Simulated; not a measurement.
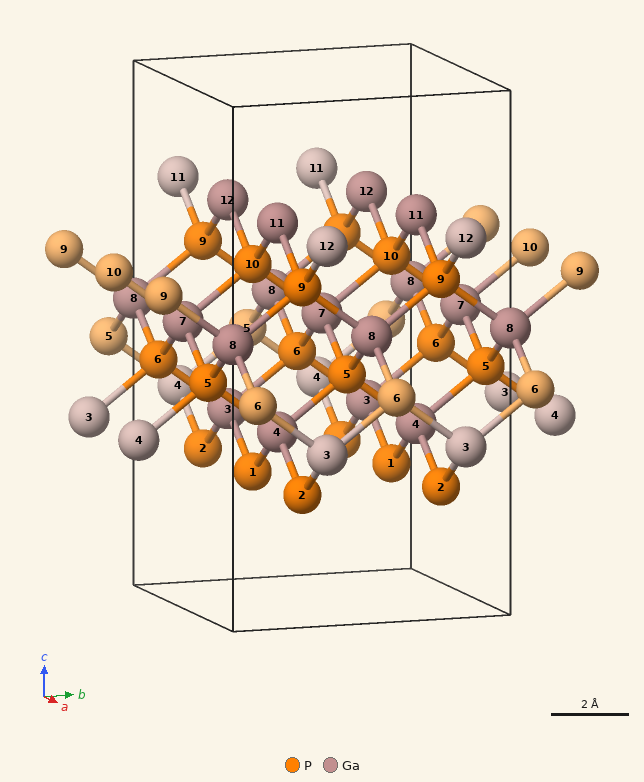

**Figure 1.** The structure (ball-and-stick view of the 1 × 2 repeat of the cell, with the vacuum cut short, seen slightly off an axis; neighbours outside the cell are drawn fainter; atoms are numbered from 1 in the order of the input). An atom can appear more than once, as a periodic image. Near neighbours in the periodic cell (some may lie outside the picture): P has 2 Ga at 2.35 Å; Ga has 4 P at 2.33 to 2.38 Å; P has 4 Ga at 2.33 to 2.38 Å; Ga has 2 P at 2.37 Å.

## Run report: GaP, single-point calculation

- system: GaP (slab, 12 atoms in the cell)
- method: DFT, PBEsol, plane waves, PAW, no spin polarisation

The structure derives from an entry of the Crystallography Open Database. Figures and captions count atoms from 1; the log counts them from 0 in places.

Input:
```yaml
crystal:
  lattice:
    - [7.6911300136, 0.0, 0.0]
    - [0.0, 3.8455650068, 0.0]
    - [0.0, 0.0, 21.7980627345]
  atoms:
    - { symbol: P, position: [0.5, 0.5, 0.3440672729] }
    - { symbol: P, position: [0.0, 0.5, 0.3440672729] }
    - { symbol: Ga, position: [0.25, 0.5, 0.4064403638] }
    - { symbol: Ga, position: [0.75, 0.5, 0.4064403638] }
    - { symbol: P, position: [0.75, 0.0, 0.4711701336] }
    - { symbol: P, position: [0.25, 0.0, 0.4711701336] }
    - { symbol: Ga, position: [0.5, 0.0, 0.5315917782] }
    - { symbol: Ga, position: [0.0, 0.0, 0.5315917782] }
    - { symbol: P, position: [0.0, 0.5, 0.5960709317] }
    - { symbol: P, position: [0.5, 0.5, 0.5960709317] }
    - { symbol: Ga, position: [0.75, 0.5, 0.6599675591] }
    - { symbol: Ga, position: [0.25, 0.5, 0.6599675591] }
  symmetry: { detect: false }
basis:
  ecutwfc: 420
kpoints:
  mp_grid: { grid: [4, 7, 1] }
hamiltonian:
  xc: pbesol
scf:
  occupations: { method: tetrahedron }
output:
  forces: true
  eigenvalues: true
efield:
  axis: 3
  dipole_correction: true
  ramp_width: 0.04
```

Launched with:
```bash
dft run input.yaml --threads 4 --pin off --max-ram 10240MiB --backend cpu --events-out ev --progress --plain --runs-dir out
```

Output:
```
Warning: output.forces, output.stress, relax.cell or npt_langevin: where a Kohn–Sham band that disperses or a degenerate level is filled in part under the method tetrahedron, the forces or the stress that this run publishes need not agree with its energy (scf.occupations.method in the input reference, under Limitations); prefer a smearing scheme for the forces or the stress
band count auto-derived: 67 (N_el = 108.0; filled up to band 54; 66 by the electrons, moments and atoms)
Engine: dft, x86_64-unknown-linux-gnu
Pseudopotentials: kind: paw
Pseudopotential: P, paw, valence charge 5, recommended cutoff 420 eV (normal), P.paw
Pseudopotential: Ga, paw, valence charge 13, recommended cutoff 420 eV (normal), Ga.paw
Functional definition: PBEsol
  exchange = pbesol_x
  correlation = pbesol_c
Crystal: 12 atoms, lattice volume = 644.716 Å³
Basis set: ecut = 420 eV, 12657 PW (Γ), exchange–correlation on 108×54×300 points (8 copies of the dense FFT grid, shifted against one another)
Bands: 67, of which v1, the nominal top of the filled ones, is band 54 counted from 1 (53 counted from 0)
Symmetry: 1 space group operations
k-points: 15 of 28 (time reversal used)
Non-local potential: P, projectors of the file, l = 0: 2, l = 1: 2, l = 2: 2
Non-local potential: Ga, projectors of the file, l = 0: 2, l = 1: 2, l = 2: 3, l = 3: 1
PAW form: soft (Blöchl's): semilocal exchange-correlation on the pseudo side does not see the compensation charge
PAW frozen core: P, regenerated for the run's functional, and the local potential with it (the file was generated under x = pbe(κ = 0.804, μ = 0.2195149727645171), c = pbe(β = 0.06672455060314922))
PAW frozen core: Ga, regenerated for the run's functional, and the local potential with it (the file was generated under x = pbe(κ = 0.804, μ = 0.2195149727645171), c = pbe(β = 0.06672455060314922))
PAW one-centre angular grid: P, 110 points (default); XC on 64 Gauss nodes
PAW one-centre angular grid: Ga, 590 points (default); XC on 64 Gauss nodes
Initial density: superposition of atomic densities (neutral atoms: chi_scale 0, normalization atom), corrected by the library's trained network
Initial wavefunctions: pseudopotential atomic-orbital guess
Functional: x = pbesol(κ = 0.804, μ = 0.12345679012345678), c = pbesol(β = 0.046)
SCF iter   1: F=—  HF=-26896.593533 eV  |F-HF|=—  |Δ(HF+E_count)|=         —  Δρ=3.50e-3  dr2=9.54e-1  ethr=1.77e-3  p=0.254 e·Å  D=7.13e-2 V/Å  ΔV_dip=-1.55 eV  dr2_dipole=3.66e-1  V_vac-E_F(+/−)=4.73/6.29 eV  ⟨swp⟩=9.5  Hψ=5209  notcnv=0  defer=17
efield: sawtooth ramp at fractional position 0.9820 (placed from the atoms, in the widest stretch of the axis that holds none; the zero of the levels goes with the place), width 0.0400; the density the first Hamiltonian is built on has a dipole p = 0.254 e·Å; the dipole correction subtracts the counter field D = 7.13e-2 V/Å, which shifts the + side's vacuum level by -1.55 eV against the − side's; the planar-averaged density in the ramp window peaks in size at 9.6e-6 e/Å³
preconditioner: auto → none  [metal: no gap  n_scr=104 (ndim 8)  ℏωp=15.2 eV  f_vac=0.535  sad-step TF]
SCF iter   2: F=—  HF=-26896.530950 eV  |F-HF|=—  |Δ(HF+E_count)|=   6.26e-2  Δρ=2.12e-3  dr2=1.47e-1  ethr=8.84e-4  p=0.254 e·Å  D=7.12e-2 V/Å  ΔV_dip=-1.55 eV  dr2_dipole=2.29e-2  V_vac-E_F(+/−)=4.76/6.31 eV  ⟨swp⟩=1.4  Hψ=1182  notcnv=0  defer=43  κ⁻¹=1.0e0(r=1)
SCF iter   3: F=—  HF=-26896.548347 eV  |F-HF|=—  |Δ(HF+E_count)|=   1.74e-2  Δρ=2.35e-3  dr2=5.28e-1  ethr=1.36e-4  p=0.229 e·Å  D=6.43e-2 V/Å  ΔV_dip=-1.40 eV  dr2_dipole=2.18e-1  V_vac-E_F(+/−)=4.68/6.08 eV  ⟨swp⟩=4.0  Hψ=1471  notcnv=0  defer=86  κ⁻¹=3.3e-1(r=2)
SCF iter   4: F=—  HF=-26896.508635 eV  |F-HF|=—  |Δ(HF+E_count)|=   3.97e-2  Δρ=6.65e-4  dr2=1.28e-2  ethr=1.36e-4  p=0.259 e·Å  D=7.27e-2 V/Å  ΔV_dip=-1.58 eV  dr2_dipole=5.53e-4  V_vac-E_F(+/−)=4.71/6.29 eV  ⟨swp⟩=3.3  Hψ=1343  notcnv=0  defer=86  κ⁻¹=5.8e-3(r=3)
SCF iter   5: F=—  HF=-26896.508173 eV  |F-HF|=—  |Δ(HF+E_count)|=   4.61e-4  Δρ=5.90e-4  dr2=3.03e-2  ethr=1.19e-5  p=0.271 e·Å  D=7.61e-2 V/Å  ΔV_dip=-1.66 eV  dr2_dipole=1.71e-2  V_vac-E_F(+/−)=4.63/6.29 eV  ⟨swp⟩=4.1  Hψ=1523  notcnv=0  defer=86  κ⁻¹=3.0e-3(r=4)
SCF iter   6: F=—  HF=-26896.508009 eV  |F-HF|=—  |Δ(HF+E_count)|=   1.64e-4  Δρ=2.87e-4  dr2=4.53e-3  ethr=1.19e-5  p=0.262 e·Å  D=7.36e-2 V/Å  ΔV_dip=-1.60 eV  dr2_dipole=1.59e-3  V_vac-E_F(+/−)=4.67/6.27 eV  ⟨swp⟩=2.8  Hψ=1179  notcnv=0  defer=86  κ⁻¹=9.6e-4(r=5)
SCF iter   7: F=—  HF=-26896.507977 eV  |F-HF|=—  |Δ(HF+E_count)|=   3.23e-5  Δρ=4.15e-4  dr2=6.68e-3  ethr=4.19e-6  p=0.263 e·Å  D=7.37e-2 V/Å  ΔV_dip=-1.61 eV  dr2_dipole=6.69e-4  V_vac-E_F(+/−)=4.66/6.27 eV  ⟨swp⟩=2.3  Hψ=1125  notcnv=0  defer=92  κ⁻¹=3.8e-4(r=6)
SCF iter   8: F=—  HF=-26896.507605 eV  |F-HF|=—  |Δ(HF+E_count)|=   3.72e-4  Δρ=6.40e-5  dr2=5.13e-5  ethr=4.19e-6  p=0.264 e·Å  D=7.41e-2 V/Å  ΔV_dip=-1.62 eV  dr2_dipole=8.04e-6  V_vac-E_F(+/−)=4.65/6.27 eV  ⟨swp⟩=1.5  Hψ=935  notcnv=0  defer=92  κ⁻¹=2.8e-5(r=7)
SCF iter   9: F=—  HF=-26896.507601 eV  |F-HF|=—  |Δ(HF+E_count)|=   4.21e-6  Δρ=2.08e-5  dr2=8.21e-6  ethr=4.75e-8  p=0.264 e·Å  D=7.42e-2 V/Å  ΔV_dip=-1.62 eV  dr2_dipole=1.33e-6  V_vac-E_F(+/−)=4.65/6.27 eV  ⟨swp⟩=4.1  Hψ=1478  notcnv=0  defer=92  κ⁻¹=8.1e-6(r=8)
SCF iter  10: F=—  HF=-26896.507584 eV  |F-HF|=—  |Δ(HF+E_count)|=   1.65e-5  Δρ=9.51e-6  dr2=2.40e-6  ethr=7.60e-9  p=0.264 e·Å  D=7.42e-2 V/Å  ΔV_dip=-1.62 eV  dr2_dipole=9.02e-7  V_vac-E_F(+/−)=4.65/6.27 eV  ⟨swp⟩=3.3  Hψ=1364  notcnv=0  defer=92  κ⁻¹=1.7e-6(r=8)
SCF iter  11: F=—  HF=-26896.507589 eV  |F-HF|=—  |Δ(HF+E_count)|=   4.74e-6  Δρ=4.88e-6  dr2=3.72e-7  ethr=2.22e-9  p=0.264 e·Å  D=7.42e-2 V/Å  ΔV_dip=-1.62 eV  dr2_dipole=2.52e-8  V_vac-E_F(+/−)=4.65/6.27 eV  ⟨swp⟩=3.5  Hψ=1354  notcnv=0  defer=92  κ⁻¹=7.7e-7(r=8)
SCF iter  12: F=—  HF=-26896.507592 eV  |F-HF|=—  |Δ(HF+E_count)|=   3.05e-6  Δρ=2.30e-6  dr2=2.24e-7  ethr=9.26e-11  p=0.264 e·Å  D=7.42e-2 V/Å  ΔV_dip=-1.62 eV  dr2_dipole=9.01e-8  V_vac-E_F(+/−)=4.65/6.27 eV  ⟨swp⟩=10.6  Hψ=5017  notcnv=0  κ⁻¹=8.3e-7(r=8)
iter 13 met the thresholds in force, and the SCF goes on: an eigenvalue changes by 15.38 meV, over its tolerance of 10.00 meV (output.eigenvalues, Limitations)
SCF iter  13: F=-26896.507589 eV  HF=-26896.507589 eV  |F-HF|=2.98e-10  |Δ(HF+E_count)|=   2.68e-6  Δρ=5.48e-7  dr2=2.91e-9  ethr=9.26e-11  p=0.264 e·Å  D=7.42e-2 V/Å  ΔV_dip=-1.62 eV  dr2_dipole=5.82e-11  V_vac-E_F(+/−)=4.65/6.27 eV  ⟨swp⟩=3.1  Hψ=3482  notcnv=0  κ⁻¹=1.3e-7(r=8)
SCF iter  14: F=-26896.507589 eV  HF=-26896.507589 eV  |F-HF|=3.55e-9  |Δ(HF+E_count)|=   1.15e-7  Δρ=2.95e-7  dr2=3.41e-9  ethr=2.69e-12  p=0.264 e·Å  D=7.42e-2 V/Å  ΔV_dip=-1.62 eV  dr2_dipole=9.45e-10  V_vac-E_F(+/−)=4.65/6.27 eV  ⟨swp⟩=2.0  Hψ=3113  notcnv=0
SCF 1 converged in 14 iterations: F = -26896.507589 eV  dr2 = 3.41e-9
  greatest PAW one-centre occupation: 0.995 electrons in one spin orbital (limit 2), on the Ga atom at site 10 (counted from 0), in its partial waves of l = 2
```

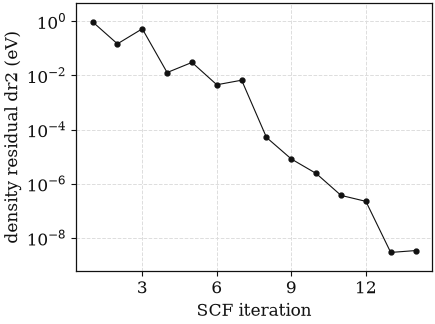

**Figure 2.** Convergence of the self-consistent field: density residual dr2 against the SCF iteration. The residual falls unevenly and jumps up by a factor of two or more 2 times on the way down.

```
SCF converged after 14 iterations
Stability not checked: this state was not tested for a lower state beside it, because cold or Methfessel-Paxton smearing, or corrected tetrahedra, fill the levels in a way that the test cannot read (fill_not_monotonic; see scf.lower_state_search)
an eigenvalue changed by more than its tolerance at an iteration that met the thresholds in force, so the SCF went on 1 time: the last check found none over its tolerance
Free energy (F): -26896.507589 eV
Harris-Foulkes:  -26896.507589 eV  (|F-HF|=3.55e-9)
Internal energy: -26896.503780 eV  (E = F + TS)
E sigma→0 (E₀):  -26896.507589 eV
Entropy (-TS):   -0.003810 eV (-0.317 meV/atom)
Fermi energy:    -0.757977 eV
Dipole field:    D = 0.074169 V/Å  (p = 0.264257 e·Å, saw-weighted, corrected)
Work function:   Φ+ = 4.6520 eV   Φ− = 6.2687 eV
Levels:          The Fermi level and band energies are counted from a zero that moves with the ramp; work functions are not
--- Per-component energies (eV) ---
  E_band       = -1171.483190
  E_kinetic    = 1101.938480
  E_local      = -63918.453097  (includes V_loc(G=0)·N_el)
  E_nonlocal   = 2753.393878
  E_hartree    = 31046.036541
  E_xc         = -769.247303
  E_vxc        = -701.668687  (∫ρ·V_xc dr)
  E_paw        = -15011.844500  (= ΣΔE_a)
  E_vpaw       = -2496.445982  (= ΣTr[D̂ρ^β])
  E_aug_tail   = -0.000640  (compensation charges beyond the density's cutoff)
  E_efield     = 0.009800  (sawtooth field / dipole correction)
  E_vefield    = -2.313661  (∫n·V_field dr)
  E_ewald      = 17896.208617
  E_core_change = 5.454443  (= ΣΔE_core)
  E_smearing   = -0.003810  (= −TS)
  E_closure    = -0.000000  (closes the sum)
  Σ components = -26896.507589   (vs F -26896.507589, Δ=0.00e0)
--- Forces (eV/Å), atoms counted from 1 ---
  atom   1  P     -0.00000080    -0.00000001     0.41543474
  atom   2  P      0.00000079    -0.00000001     0.41543912
  atom   3  Ga    -0.00000656    -0.00000000    -0.41847202
  atom   4  Ga     0.00000655    -0.00000001    -0.41847336
  atom   5  P     -0.00000209     0.00000000     0.01049281
  atom   6  P      0.00000207     0.00000000     0.01049267
  atom   7  Ga    -0.00000433    -0.00000000     0.00055606
  atom   8  Ga     0.00000432     0.00000001     0.00055529
  atom   9  P     -0.00000640    -0.00000001     0.00786684
  atom  10  P      0.00000639    -0.00000001     0.00786606
  atom  11  Ga    -0.00000090     0.00000000    -0.01587159
  atom  12  Ga     0.00000092    -0.00000000    -0.01588410
  max |Σ_I F_I| component: 2.51e-6 eV/Å
--- Band table (eV; the first three rows and the last of 15) ---
  k-point 0: bands = ["-15.5467", "-15.5091", "-15.5061", "-15.4815", "-15.4530", "-15.4503", "-15.4473", "-15.4322", "-15.4223", "-15.3938", "-15.3895", "-15.3894", "-15.3837", "-15.3759", "-15.3670", "-15.3565", "-15.3512", "-15.3433", "-15.3342", "-15.2952", "-14.8121", "-14.7720", "-14.7696", "-14.7585", "-14.7560", "-14.7053", "-14.6798", "-14.6458", "-14.6455", "-14.6323", "-12.9128", "-11.7110", "-11.4465", "-11.1513", "-10.1011", "-9.4294", "-7.4505", "-6.9810", "-6.8507", "-6.2250", "-4.5211", "-3.5396", "-3.1303", "-3.0407", "-3.0329", "-2.0493", "-2.0317", "-1.9359", "-1.8156", "-1.6528", "-1.5167", "-1.2682", "-0.8845", "-0.3771", "0.3631", "0.6963", "1.0746", "1.2699", "1.5735", "1.9918", "2.1367", "2.3630", "2.8585", "3.1810", "3.2431", "3.3391", "3.8622"]
  k-point 1: bands = ["-15.5451", "-15.5183", "-15.5053", "-15.4814", "-15.4507", "-15.4487", "-15.4409", "-15.4314", "-15.4149", "-15.3949", "-15.3935", "-15.3860", "-15.3852", "-15.3772", "-15.3690", "-15.3603", "-15.3514", "-15.3441", "-15.3337", "-15.2949", "-14.8117", "-14.7822", "-14.7684", "-14.7619", "-14.7442", "-14.7050", "-14.6783", "-14.6493", "-14.6435", "-14.6348", "-12.7475", "-11.5878", "-11.3030", "-11.0132", "-10.0793", "-9.3580", "-7.3283", "-6.9703", "-6.7581", "-6.2257", "-4.9247", "-3.5015", "-3.3791", "-3.1959", "-3.0647", "-3.0054", "-2.9799", "-2.4701", "-1.9667", "-1.4575", "-1.2488", "-1.2038", "-0.8964", "-0.8046", "0.0783", "0.1376", "1.2472", "1.8902", "2.0422", "2.0528", "2.3503", "2.5653", "2.9325", "3.1031", "3.1080", "3.6039", "3.6545"]
  k-point 2: bands = ["-15.5466", "-15.5385", "-15.5036", "-15.4812", "-15.4467", "-15.4393", "-15.4294", "-15.4215", "-15.4052", "-15.4001", "-15.3973", "-15.3871", "-15.3801", "-15.3794", "-15.3741", "-15.3686", "-15.3522", "-15.3455", "-15.3326", "-15.2943", "-14.8210", "-14.8004", "-14.7657", "-14.7580", "-14.7217", "-14.7041", "-14.6750", "-14.6572", "-14.6403", "-14.6394", "-12.2834", "-11.2929", "-10.9163", "-10.6469", "-10.0982", "-9.1863", "-7.1009", "-7.0121", "-6.6467", "-6.3975", "-5.8191", "-4.6167", "-4.0313", "-3.6260", "-3.5144", "-3.4806", "-2.9476", "-2.6623", "-1.8383", "-1.5598", "-1.5302", "-1.1762", "-0.9815", "-0.9559", "-0.7949", "-0.5048", "0.5779", "0.8089", "1.7667", "2.1245", "2.2262", "2.7772", "2.7894", "2.8033", "3.5925", "4.2066", "4.2683"]
  k-point 14: bands = ["-15.5513", "-15.5513", "-15.4852", "-15.4852", "-15.4356", "-15.4356", "-15.4206", "-15.4206", "-15.4027", "-15.4026", "-15.3911", "-15.3911", "-15.3857", "-15.3857", "-15.3653", "-15.3653", "-15.3601", "-15.3601", "-15.3130", "-15.3130", "-14.8229", "-14.8229", "-14.7507", "-14.7507", "-14.7078", "-14.7078", "-14.6561", "-14.6561", "-14.6541", "-14.6541", "-11.2015", "-11.2015", "-10.7680", "-10.7680", "-9.7698", "-9.7698", "-6.9434", "-6.9434", "-6.1573", "-6.1573", "-5.6332", "-5.6332", "-3.9939", "-3.9939", "-3.9240", "-3.9240", "-3.3351", "-3.3351", "-2.7074", "-2.7074", "-1.3869", "-1.3869", "-1.1515", "-1.1515", "-0.6976", "-0.6976", "-0.2019", "-0.2019", "2.5129", "2.5129", "2.8854", "2.8854", "3.5054", "3.5054", "3.6895", "3.6895", "4.4811"]
```

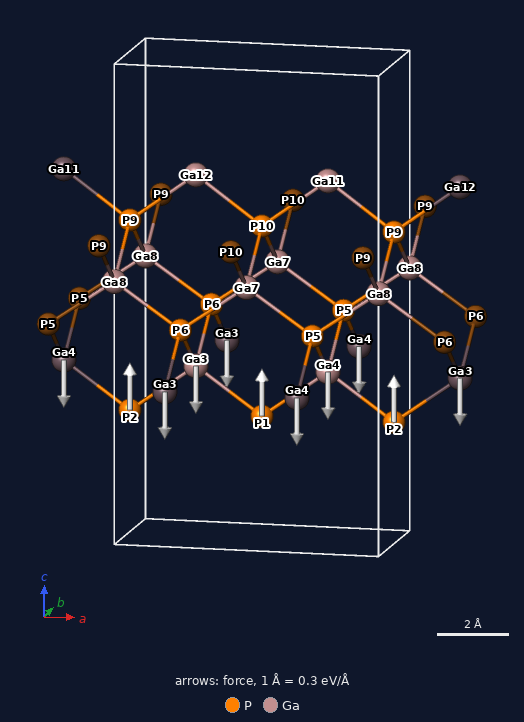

**Figure 3.** Forces on the atoms as white arrows (ball-and-stick view of the cell of the calculation, with the vacuum cut short, seen slightly off an axis; neighbours outside the cell are drawn fainter; atoms are numbered from 1 in the order of the input); the smallest are left out. The largest act on Ga3, Ga4 (0.42 eV/Å); P1, P2 (0.42 eV/Å). The geometry is not a stationary point of this energy.

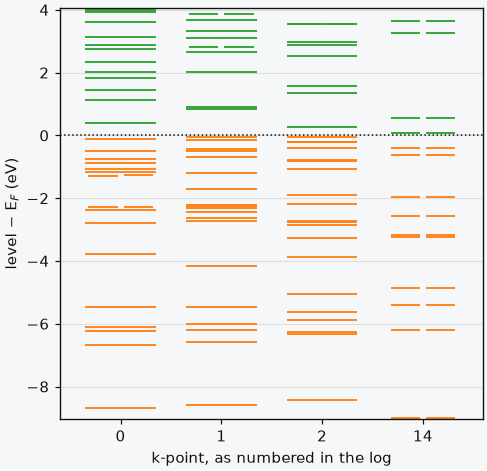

**Figure 4.** Kohn–Sham levels near the Fermi level (dotted) at the few k-points that the log prints; levels within 0.02 eV of each other stand side by side. The system is metallic on the full mesh.

Summary:

```tsv
quantity	value
outcome	converged
electrons treated	108
free energy	−26896.5076 eV
Fermi energy	−0.758 eV
gap on the k-point mesh	none (metallic)
largest force (length of the vector)	0.418 eV/Å
hardware	4 threads of Intel Xeon (Granite Rapids), 192 GiB of memory available, shared host
wall time	11 s (CPU time 42 s)
peak memory	1.4 GiB
```

Settings chosen away from the usual ones: crystal.symmetry set to {"detect": false}; scf.occupations.width removed; scf.occupations.method set to tetrahedron (from gaussian). Warnings of the run: forces and stress from tetrahedron occupations may miss the slope of the energy.
